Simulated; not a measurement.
# WC: X-ray emission and the states behind it

Qusongite (WC) (space group P6̄m2, No. 187); a = 2.907 Å and c = 2.837 Å. Computed with PBE and spin–orbit coupling (a plane-wave cutoff of 420 eV and 18 × 18 × 14 k-points); the density of states was taken on 24 × 24 × 22 k-points. Each emission line was made from the density of states around the emitting atom, broadened by 0.8 eV (Gaussian, full width), by the core hole's lifetime and by 0.08 eV more for each eV of depth, for the lifetime of the hole that is left in the band, without transition matrix elements; energies count from the Fermi level, not from the core level.

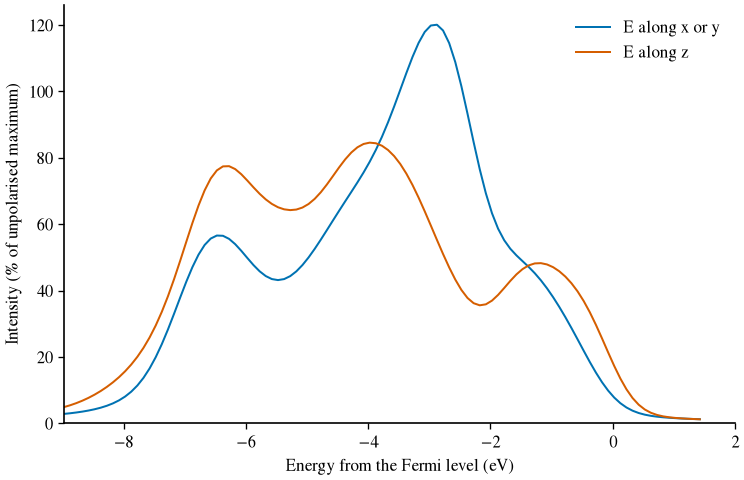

Peaks of over 60 % of a curve's maximum lie at −2.9 eV with E along x or y; −6.3 and −4.0 eV with E along z. The C K line shows p states of C, and light polarised along an axis picks the p orbitals that point along it. The difference between the curves is the anisotropy of these orbitals in the crystal.

Measured cost: 63 s on 2 threads of Arm Neoverse V2, shared host (SCF, bands and DOS, PBE, spin-orbit, WC, 2 atoms, k-mesh 18×18×14, cutoff 420 eV, dense mesh 24×24×22).
